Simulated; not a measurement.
# A wrong correction and its price: La_Li in LiLaO₂

La on a Li site (La_Li) in LiLaO₂ (P2₁/c), in a supercell of 64 atoms, by PBEsol. The same total energies are turned into formation energies twice: with the image charges screened by the host's static dielectric constant, and with the electronic dielectric constant.

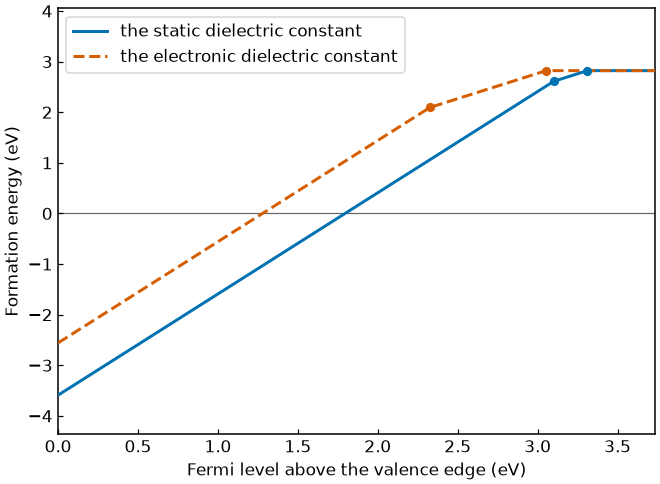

| charge state | static dielectric constant (eV) | the electronic dielectric constant (eV) | difference (eV) |
| --- | --- | --- | --- |
| +2 | −3.59 | −2.56 | 1.03 |
| +1 | −0.49 | −0.23 | 0.26 |
| 0 | 2.82 | 2.82 | 0.00 |

The ions were relaxed, so their share of the screening is missing; the state +2 shifts up by 1.03 eV, while the neutral one stays. ε(+2/+1) moves from 3.10 to 2.33 eV above the valence edge. Energies are for the Fermi level at the valence edge, with pure elements as references.

Values given without a source come from calculations.

Wall times in the study that this comes from, which may hold more runs than are used here, all on 4 threads of Arm Neoverse V1, shared host:

| run | level | formula | atoms | charge | k-mesh | cutoff | runs | wall time |
| --- | --- | --- | --- | --- | --- | --- | --- | --- |
| relaxation of atoms | PBEsol | Li15La17O32 | 64 | 0 | 1×1×1 | 420 eV | 1 | 5.1 min |
| relaxation of atoms | PBEsol, spin-polarised | Li15La17O32 | 64 | +1 | 1×1×1 | 420 eV | 1 | 9.1 min |
| relaxation of atoms | PBEsol | Li15La17O32 | 64 | +2 | 1×1×1 | 420 eV | 1 | 2 min |
| relaxation of atoms | PBEsol, spin-polarised | Li15La17O32 | 64 | 0 | 1×1×1 | 420 eV | 1 | 9 min |
| relaxation of atoms | PBEsol | LiLaO2 | 64 | 0 | 1×1×1 | 420 eV | 1 | 18 s |
| SCF and bands | PBEsol | LiLaO2 | 16 | 0 | 5×5×5 | 420 eV | 2 | 56 s each |
| SCF, from a saved state | PBEsol | Li15La17O32 | 64 | 0 | 2×2×2 | 420 eV | 3 | 77 to 93 s each |
| SCF and fields at the nuclei, from a saved state | PBEsol, spin-polarised | Li15La17O32 | 64 | +1 | 2×2×2 | 420 eV | 1 | 3.3 min |
| SCF, from a saved state | PBEsol | Li15La17O32 | 64 | +2 | 2×2×2 | 420 eV | 1 | 78 s |
| SCF and fields at the nuclei, from a saved state | PBEsol, spin-polarised | Li15La17O32 | 64 | 0 | 2×2×2 | 420 eV | 1 | 3.7 min |
| SCF | PBEsol | LiLaO2 | 64 | 0 | 2×2×2 | 420 eV | 1 | 55 s |
| place-levels (post-processing) | PBEsol | Li15La17O32 | 64 | 0 | – | – | 1 | 0.43 s |
| place-levels (post-processing) (altered settings) | PBEsol | Li15La17O32 | 64 | 0 | – | – | 1 | 0.43 s |

Each time is that of one step. Some steps read the files of earlier runs, which need not all be listed here.
